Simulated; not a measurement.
# LiO₂: crystal structure

LiO₂ in the orthorhombic space group Cmcm, a = 2.990 Å, b = 7.214 Å and c = 5.034 Å. The picture shows the structure after relaxing cell and atoms with PBEsol.

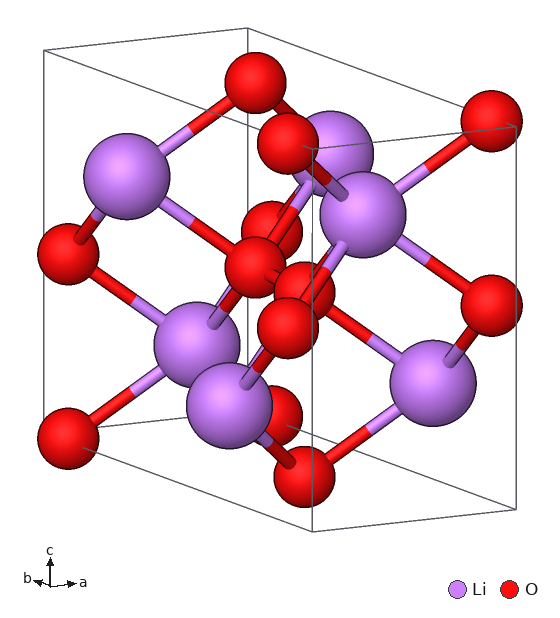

The picture shows more atoms than one cell owns: a corner is shared by eight cells, an edge by four and a face by two. That gives:

| element | place | drawn | share of each | atoms |
| --- | --- | --- | --- | --- |
| Li | on a face | 4 | 1/2 | 2 |
| Li | inside | 2 | 1 | 2 |
| O | on a face | 8 | 1/2 | 4 |
| O | inside | 4 | 1 | 4 |

So the cell holds 4 Li and 8 O, which is four formula units of LiO₂.

Its volume is 108.60 Å³ and the atoms in it weigh 155.75 u, so the density is 155.75 × 1.6605 / 108.60 = 2.38 g/cm³.

Measured cost: 6.3 s on 4 threads of Arm Neoverse V2, shared host (cell relaxation, PBEsol, LiO2, 6 atoms, k-mesh 12×12×8, cutoff 420 eV).
